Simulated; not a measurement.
**Run report: Mg$_{2}$Pd, band-structure calculation (part 1 of 2)**

System: Mg$_{2}$Pd (Fd-3m, 24 atoms in the cell).
Method: DFT LDA, scalar-relativistic, plane waves, PAW, no spin polarisation.

The structure derives from a Materials Project entry. Figures and captions count atoms from 1; the log counts them from 0 in places.

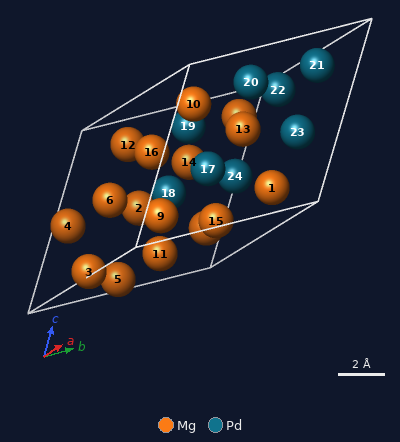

**Figure 1.** The input geometry (spheres-only view of the cell of the calculation, seen at an oblique angle; atoms are numbered from 1 in the order of the input). An atom can appear more than once, as a periodic image.

### Input file
```yaml
crystal:
  lattice:
    - [0.0, 5.9151610626, 5.9151610626]
    - [5.9151610626, 0.0, 5.9151610626]
    - [5.9151610626, 5.9151610626, 0.0]
  atoms:
    - { symbol: Mg, position: [0.8051154513, 0.8051154513, 0.1948845487] }
    - { symbol: Mg, position: [0.0551154513, 0.4448845487, 0.4448845487] }
    - { symbol: Mg, position: [0.4448845487, 0.0551154513, 0.0551154513] }
    - { symbol: Mg, position: [0.0551154513, 0.0551154513, 0.4448845487] }
    - { symbol: Mg, position: [0.0551154513, 0.4448845487, 0.0551154513] }
    - { symbol: Mg, position: [0.4448845487, 0.0551154513, 0.4448845487] }
    - { symbol: Mg, position: [0.1948845487, 0.8051154513, 0.1948845487] }
    - { symbol: Mg, position: [0.1948845487, 0.8051154513, 0.8051154513] }
    - { symbol: Mg, position: [0.8051154513, 0.1948845487, 0.1948845487] }
    - { symbol: Mg, position: [0.8051154513, 0.1948845487, 0.8051154513] }
    - { symbol: Mg, position: [0.4448845487, 0.4448845487, 0.0551154513] }
    - { symbol: Mg, position: [0.1948845487, 0.1948845487, 0.8051154513] }
    - { symbol: Mg, position: [0.625, 0.625, 0.625] }
    - { symbol: Mg, position: [0.125, 0.625, 0.625] }
    - { symbol: Mg, position: [0.625, 0.625, 0.125] }
    - { symbol: Mg, position: [0.625, 0.125, 0.625] }
    - { symbol: Pd, position: [0.7732061382, 0.4089312873, 0.4089312873] }
    - { symbol: Pd, position: [0.4089312873, 0.4089312873, 0.4089312873] }
    - { symbol: Pd, position: [0.4089312873, 0.4089312873, 0.7732061382] }
    - { symbol: Pd, position: [0.8410687127, 0.4767938618, 0.8410687127] }
    - { symbol: Pd, position: [0.8410687127, 0.8410687127, 0.8410687127] }
    - { symbol: Pd, position: [0.4767938618, 0.8410687127, 0.8410687127] }
    - { symbol: Pd, position: [0.8410687127, 0.8410687127, 0.4767938618] }
    - { symbol: Pd, position: [0.4089312873, 0.7732061382, 0.4089312873] }
basis:
  ecutwfc: 420
kpoints:
  mp_grid: { grid: [6, 6, 6] }
  band_path:
    path:
      - [[0.0, 0.0, 0.0], [0.5, 0.0, 0.5], [0.625, 0.25, 0.625]]
      - [[0.375, 0.375, 0.75], [0.0, 0.0, 0.0], [0.5, 0.5, 0.5], [0.5, 0.25, 0.75], [0.5, 0.0, 0.5]]
    npoints: 10
hamiltonian:
  xc: lda
scf:
  occupations: { method: gaussian, width: 0.1 }
  n_extra_bands: 60
output:
  forces: true
  stress: true
  eigenvalues: true
  populations: true
  dos: { projected: true, de: 0.02, nscf_kmesh: { grid: [9, 9, 9] } }
  bader: false
  write_density: true
  write_potential: true
  elf: true
  volumetric_format: npy
```

Command:
```bash
dft run input.yaml --threads 8 --pin off --max-ram 22528MiB --backend cpu --events-out ev --progress --plain --runs-dir out
```

### Log
```
scf.n_extra_bands = 60 over 152 filled bands (N_el = 304.0): the run solves 212 bands
Engine: dft, aarch64-unknown-linux-gnu
Pseudopotentials: kind: paw
Pseudopotential: Mg, paw, valence charge 10, recommended cutoff 420 eV (normal), Mg.paw
Pseudopotential: Pd, paw, valence charge 18, recommended cutoff 420 eV (normal), Pd.paw
Functional definition: SPW92
  exchange = slater_x
  correlation = pw_c
Crystal: 24 atoms, lattice volume = 413.933 Å³
Basis set: ecut = 420 eV, 7991 PW (Γ)
Bands: 212, of which v1, the nominal top of the filled ones, is band 152 counted from 1 (151 counted from 0)
Symmetry: 48 space group operations
Space group: Fd-3m (ITA 227), of the structure as read, at distance tolerance 7.5e-5 Å
k-points: 16 of 216
Non-local potential: Mg, projectors of the file, l = 0: 3, l = 1: 2, l = 2: 1
Non-local potential: Pd, projectors of the file, l = 0: 2, l = 1: 2, l = 2: 2, l = 3: 1
PAW form: soft (Blöchl's): semilocal exchange-correlation on the pseudo side does not see the compensation charge
PAW frozen core: Mg, regenerated for the run's functional, and the local potential with it (the file was generated under x = pbe(κ = 0.804, μ = 0.2195149727645171), c = pbe(β = 0.06672455060314922))
PAW frozen core: Pd, regenerated for the run's functional, and the local potential with it (the file was generated under x = pbe(κ = 0.804, μ = 0.2195149727645171), c = pbe(β = 0.06672455060314922))
PAW one-centre angular grid: Mg, 110 points (default); XC on 64 Gauss nodes
PAW one-centre angular grid: Pd, 590 points (default); XC on 64 Gauss nodes
Initial density: superposition of atomic densities (neutral atoms: chi_scale 0, normalization atom), corrected by the library's trained network
Initial wavefunctions: pseudopotential atomic-orbital guess
Functional: x = slater, c = lda
SCF iter   1: F=—  HF=-85195.490879 eV  |F-HF|=—  |Δ(HF+E_count)|=         —  Δρ=8.94e-3  dr2=2.18e-1  ethr=1.77e-3  ⟨swp⟩=5.4  Hψ=12609  notcnv=0  defer=487
preconditioner: auto → Kerker (q_TF=auto, 2.591 Å⁻¹)  [metal: Δε(μ)=0.004 eV  Ē_g=9.633 eV  σ=0.100 eV  W_gap=0.02  n_scr=112 (ndim 8)  ℏωp=19.3 eV  f_vac=0.000  D(μ)=9.71/eV (n_scr^D=58)]
SCF iter   2: F=—  HF=-85195.398421 eV  |F-HF|=—  |Δ(HF+E_count)|=   9.25e-2  Δρ=3.49e-3  dr2=3.69e-2  ethr=7.18e-5  ⟨swp⟩=3.0  Hψ=6830  notcnv=0  defer=561
SCF iter   3: F=—  HF=-85195.387182 eV  |F-HF|=—  |Δ(HF+E_count)|=   1.12e-2  Δρ=8.25e-4  dr2=4.16e-3  ethr=1.22e-5  ⟨swp⟩=2.0  Hψ=4652  notcnv=0  defer=561
SCF iter   4: F=—  HF=-85195.386423 eV  |F-HF|=—  |Δ(HF+E_count)|=   7.58e-4  Δρ=1.97e-4  dr2=5.22e-4  ethr=1.37e-6  ⟨swp⟩=2.0  Hψ=3440  notcnv=0  defer=561
SCF iter   5: F=—  HF=-85195.386306 eV  |F-HF|=—  |Δ(HF+E_count)|=   1.17e-4  Δρ=6.33e-5  dr2=1.56e-5  ethr=1.72e-7  ⟨swp⟩=2.0  Hψ=3467  notcnv=0  defer=561
SCF iter   6: F=—  HF=-85195.386815 eV  |F-HF|=—  |Δ(HF+E_count)|=   5.08e-4  Δρ=1.84e-5  dr2=3.76e-6  ethr=5.13e-9  ⟨swp⟩=2.0  Hψ=4627  notcnv=0  defer=561
SCF iter   7: F=—  HF=-85195.386814 eV  |F-HF|=—  |Δ(HF+E_count)|=   5.57e-7  Δρ=5.51e-6  dr2=3.72e-7  ethr=1.24e-9  ⟨swp⟩=2.0  Hψ=3329  notcnv=0  defer=561
SCF iter   8: F=-85195.386814 eV  HF=-85195.386814 eV  |F-HF|=1.26e-8  |Δ(HF+E_count)|=   8.42e-8  Δρ=1.51e-6  dr2=1.90e-8  ethr=3.29e-11  ⟨swp⟩=16.5  Hψ=25846  notcnv=0
SCF 1 converged in 8 iterations: F = -85195.386814 eV  dr2 = 1.90e-8
  greatest PAW one-centre occupation: 1.000 electrons in one spin orbital (limit 2), on the Mg atom at site 12 (counted from 0), in its partial waves of l = 1
```

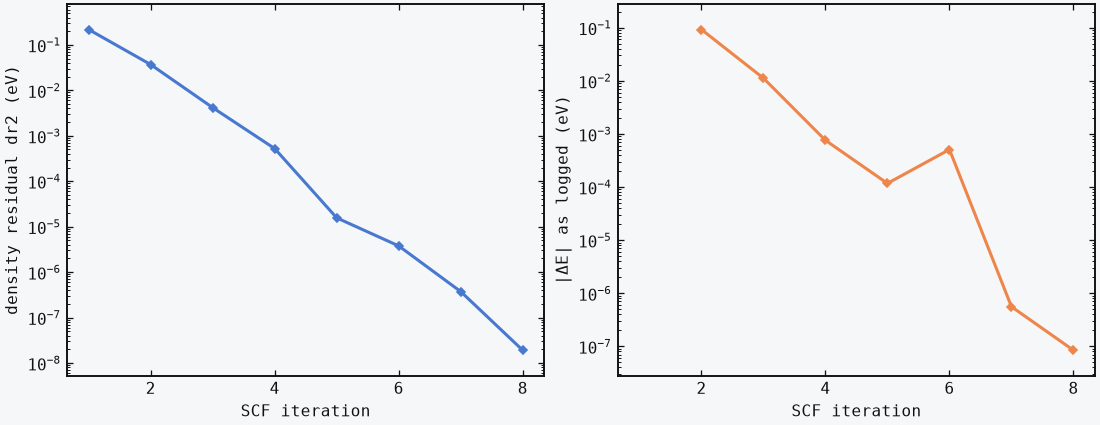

**Figure 2.** Convergence of the self-consistent field: density residual dr2 and size of the energy change against the SCF iteration. The residual falls at every step.

```
NSCF: frozen V_eff on 62 k-points
NSCF: frozen V_eff on 35 k-points
SCF converged after 8 iterations
Free energy (F): -85195.386814 eV
Harris-Foulkes:  -85195.386814 eV  (|F-HF|=1.26e-8)
Internal energy: -85195.340617 eV  (E = F + TS)
E sigma→0 (E₀):  -85195.363715 eV
Entropy (-TS):   -0.046197 eV (-1.925 meV/atom)
Fermi energy:    10.707809 eV
--- Per-component energies (eV) ---
  E_band       = -7300.986351
  E_kinetic    = 5358.198957
  E_local      = -45494.321782  (includes V_loc(G=0)·N_el)
  E_nonlocal   = 3317.860237
  E_hartree    = 17468.120534
  E_xc         = -1816.274103
  E_vxc        = -2308.128345  (∫ρ·V_xc dr)
  E_paw        = -33320.325896  (= ΣΔE_a)
  E_vpaw       = -3110.835034  (= ΣTr[D̂ρ^β])
  E_aug_tail   = 0.001510  (compensation charges beyond the density's cutoff)
  E_ewald      = -30716.453614
  E_core_change = 7.853540  (= ΣΔE_core)
  E_smearing   = -0.046197  (= −TS)
  E_closure    = -0.000000  (closes the sum)
  Σ components = -85195.386814   (vs F -85195.386814, Δ=0.00e0)
--- Forces (eV/Å), atoms counted from 1 ---
  atom   1  Mg     0.00000000     0.00000000     0.00374925
  atom   2  Mg    -0.00374925     0.00000000     0.00000000
  atom   3  Mg     0.00374925     0.00000000     0.00000000
  atom   4  Mg     0.00000000     0.00000000     0.00374925
  atom   5  Mg    -0.00000000     0.00374925    -0.00000000
  atom   6  Mg    -0.00000000    -0.00374925    -0.00000000
  atom   7  Mg    -0.00000000    -0.00374925     0.00000000
  atom   8  Mg     0.00374925     0.00000000    -0.00000000
  atom   9  Mg    -0.00374925    -0.00000000    -0.00000000
  atom  10  Mg     0.00000000     0.00374925     0.00000000
  atom  11  Mg     0.00000000     0.00000000    -0.00374925
  atom  12  Mg    -0.00000000     0.00000000    -0.00374925
  atom  13  Mg     0.00000000    -0.00000000    -0.00000000
  atom  14  Mg     0.00000000    -0.00000000     0.00000000
  atom  15  Mg     0.00000000     0.00000000     0.00000000
  atom  16  Mg     0.00000000    -0.00000000     0.00000000
  atom  17  Pd     0.00109063    -0.00109063    -0.00109063
  atom  18  Pd     0.00109063     0.00109063     0.00109063
  atom  19  Pd    -0.00109063    -0.00109063     0.00109063
  atom  20  Pd     0.00109063    -0.00109063     0.00109063
  atom  21  Pd    -0.00109063    -0.00109063    -0.00109063
  atom  22  Pd    -0.00109063     0.00109063     0.00109063
  atom  23  Pd     0.00109063     0.00109063    -0.00109063
  atom  24  Pd    -0.00109063     0.00109063    -0.00109063
  max |Σ_I F_I| component: 1.76e-17 eV/Å
--- Stress (GPa, compression-positive) ---
        0.039099       0.000000       0.000000
        0.000000       0.039099       0.000000
        0.000000      -0.000000       0.039099
  P = ⅓ Tr σ = 0.0391 GPa (0.391 kbar)
--- Band table (eV; the first three rows and the last of 16) ---
  k-point 0: bands = ["-73.7232", "-73.7231", "-73.7188", "-73.7188", "-73.7188", "-73.7188", "-73.7188", "-73.7188", "-64.1029", "-64.1010", "-64.1010", "-64.1006", "-64.1006", "-64.1006", "-64.1005", "-64.1005", "-64.1005", "-64.0997", "-64.0994", "-64.0994", "-63.6161", "-63.6161", "-63.6161", "-63.6160", "-39.5489", "-39.5489", "-39.5489", "-39.5488", "-39.5488", "-39.5487", "-39.5487", "-39.5487", "-39.5470", "-39.5470", "-39.5288", "-39.5288", "-39.5288", "-39.5279", "-39.5279", "-39.5279",
      "-39.5171", "-39.5166", "-39.4647", "-39.4647", "-39.4647", "-39.4646", "-39.4646", "-39.4646", "-31.5665", "-31.5665", "-31.5665", "-31.5625", "-31.5625", "-31.5625", "-31.5519", "-31.5519", "-31.5519", "-31.5453", "-31.5453", "-31.5453", "-31.5436", "-31.5412", "-31.5360", "-31.5360", "-31.5360", "-31.5335", "-31.5335", "-31.5335", "-31.5324", "-31.5324", "-31.5306", "-31.5306", "-31.5012", "-31.5012", "-31.5012", "-31.4983", "-31.4983", "-31.4983", "-31.4956", "-31.4956",
      "-31.4956", "-31.4919", "-31.4919", "-31.4919", "-31.0608", "-31.0608", "-31.0608", "-31.0599", "-31.0599", "-31.0599", "-31.0598", "-31.0598", "-31.0338", "-31.0325", "-31.0325", "-31.0325", "3.0872", "5.5389", "5.5389", "5.5389", "5.8820", "5.8957", "5.8957", "5.8957", "6.3743", "6.3743", "6.3743", "6.3748", "6.6436", "6.6436", "6.8571", "6.8571", "6.9512", "6.9512", "6.9512", "7.0918", "7.3014", "7.3014", "7.3014", "7.3506",
      "7.3506", "7.4163", "7.4163", "7.4163", "7.6001", "7.7955", "7.7955", "7.9471", "7.9471", "7.9471", "7.9821", "7.9821", "7.9821", "7.9930", "7.9930", "7.9930", "8.1733", "8.1733", "8.1733", "8.2839", "8.2839", "8.2839", "8.3178", "8.3178", "8.3178", "8.3532", "8.5314", "8.5314", "8.6932", "8.6932", "8.6932", "11.9187", "11.9187", "11.9187", "12.4429", "12.4429", "12.4429", "12.7109", "12.7109", "12.7109",
      "13.3574", "13.8880", "13.8880", "14.7004", "14.7004", "14.7004", "15.5503", "15.5503", "15.5503", "15.5653", "15.5653", "15.7746", "15.7993", "15.8238", "15.8238", "15.8683", "15.8683", "15.8683", "16.1018", "16.1018", "16.1018", "16.2778", "16.2778", "16.2778", "17.1772", "17.1772", "17.1772", "17.3523", "17.3523", "17.3523", "17.6768", "17.6768", "17.6768", "18.0323", "19.3821", "20.1990", "20.1990", "21.3798", "21.3798", "21.3798",
      "21.5104", "21.5104", "21.5104", "21.9412", "22.1664", "22.6826", "22.6826", "22.6826", "22.9595", "22.9595", "22.9595", "23.2466"]
  k-point 1: bands = ["-73.7232", "-73.7231", "-73.7188", "-73.7188", "-73.7188", "-73.7188", "-73.7188", "-73.7187", "-64.1028", "-64.1010", "-64.1010", "-64.1010", "-64.1007", "-64.1007", "-64.1003", "-64.1003", "-64.1002", "-64.0997", "-64.0994", "-64.0994", "-63.6161", "-63.6161", "-63.6161", "-63.6160", "-39.5489", "-39.5489", "-39.5489", "-39.5488", "-39.5488", "-39.5487", "-39.5487", "-39.5487", "-39.5472", "-39.5472", "-39.5288", "-39.5287", "-39.5287", "-39.5280", "-39.5279", "-39.5279",
      "-39.5171", "-39.5167", "-39.4646", "-39.4646", "-39.4646", "-39.4646", "-39.4646", "-39.4645", "-31.5675", "-31.5675", "-31.5667", "-31.5624", "-31.5612", "-31.5612", "-31.5518", "-31.5518", "-31.5516", "-31.5457", "-31.5457", "-31.5453", "-31.5434", "-31.5413", "-31.5360", "-31.5360", "-31.5359", "-31.5337", "-31.5335", "-31.5335", "-31.5323", "-31.5323", "-31.5308", "-31.5308", "-31.5013", "-31.5010", "-31.5010", "-31.4984", "-31.4984", "-31.4984", "-31.4959", "-31.4959",
      "-31.4956", "-31.4918", "-31.4916", "-31.4916", "-31.0608", "-31.0608", "-31.0608", "-31.0600", "-31.0600", "-31.0599", "-31.0598", "-31.0598", "-31.0337", "-31.0326", "-31.0325", "-31.0325", "3.1806", "5.1995", "5.5535", "5.5535", "5.7523", "5.8820", "5.8820", "5.9614", "6.3990", "6.4162", "6.4162", "6.4940", "6.6575", "6.6575", "6.7985", "6.7985", "6.8729", "6.9545", "6.9545", "7.1113", "7.2033", "7.2033", "7.2592", "7.2814",
      "7.2814", "7.4344", "7.4458", "7.4458", "7.5789", "7.7662", "7.7662", "7.8551", "7.9124", "7.9124", "7.9707", "7.9707", "7.9710", "8.0534", "8.0534", "8.0663", "8.0991", "8.1336", "8.1336", "8.2680", "8.2680", "8.2690", "8.2791", "8.4043", "8.4043", "8.4909", "8.4909", "8.7773", "9.1234", "9.1234", "9.2342", "11.3328", "11.3328", "11.5318", "12.0221", "12.3771", "12.3771", "13.0231", "13.0887", "13.0887",
      "13.8670", "13.8945", "13.8945", "14.1480", "14.2850", "14.2850", "14.4404", "14.9947", "15.2071", "15.2071", "15.4643", "15.4681", "15.4681", "15.7709", "15.7709", "16.0408", "16.0408", "16.0818", "16.0818", "16.2089", "16.5258", "16.8094", "16.8094", "17.2727", "17.2852", "17.5841", "17.5841", "17.5890", "17.9548", "17.9548", "18.0521", "18.0521", "18.0650", "18.8905", "19.6756", "19.6756", "19.8036", "20.7506", "20.8438", "20.8686",
      "20.8686", "21.5307", "21.5307", "21.5345", "22.0540", "22.1006", "22.1006", "22.3682", "22.4321", "22.4321", "22.6057", "22.6057"]
```

Cost: the LDA single point behind this (24 atoms in its input) took 2 min on 8 threads of Arm Neoverse V1, with a peak memory of 4.9 GiB. The host was shared with other jobs. The program was a development build.
